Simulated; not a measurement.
# Bands of MoS₂ along high-symmetry lines by PBEsol and r²SCAN

MoS₂, hexagonal, space group P6̄m2 (No. 187), with a = 3.141 Å and c = 17.337 Å. The same cell and path were run with PBEsol and r²SCAN. Each set has its zero at its own valence-band top.

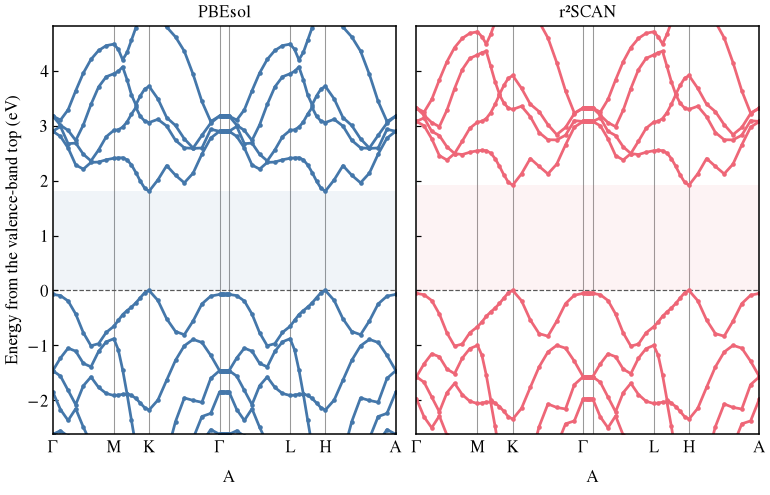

```
functional  gap on the path (eV)  smallest vertical gap (eV)  valence top  conduction bottom
    PBEsol                  1.81                        1.81      K and H            K and H
    r²SCAN                  1.92                        1.92      K and H            K and H
```

r²SCAN gives the widest gap on this path, 1.92 eV, and PBEsol the narrowest, 1.81 eV: 0.11 eV apart. Both band edges stay at the same points. Spin–orbit coupling isn't included.

Values given without a source come from calculations.

Run times and hardware (MoS2, 3 atoms, k-mesh 12×12×2), all on 2 threads of Arm Neoverse V2, shared host:

| run | level | cutoff | dense mesh | wall time |
| --- | --- | --- | --- | --- |
| cell relaxation | PBEsol | 420 eV | – | 14 s |
| SCF, dense-mesh levels and bands, from a saved state | PBEsol | 420 eV | 24×24×4 | 26 s |
| SCF | r2SCAN | 500 eV | – | 9.3 s |
| SCF, dense-mesh levels and bands, from a saved state | r2SCAN | 500 eV | 18×18×4 | 35 s |
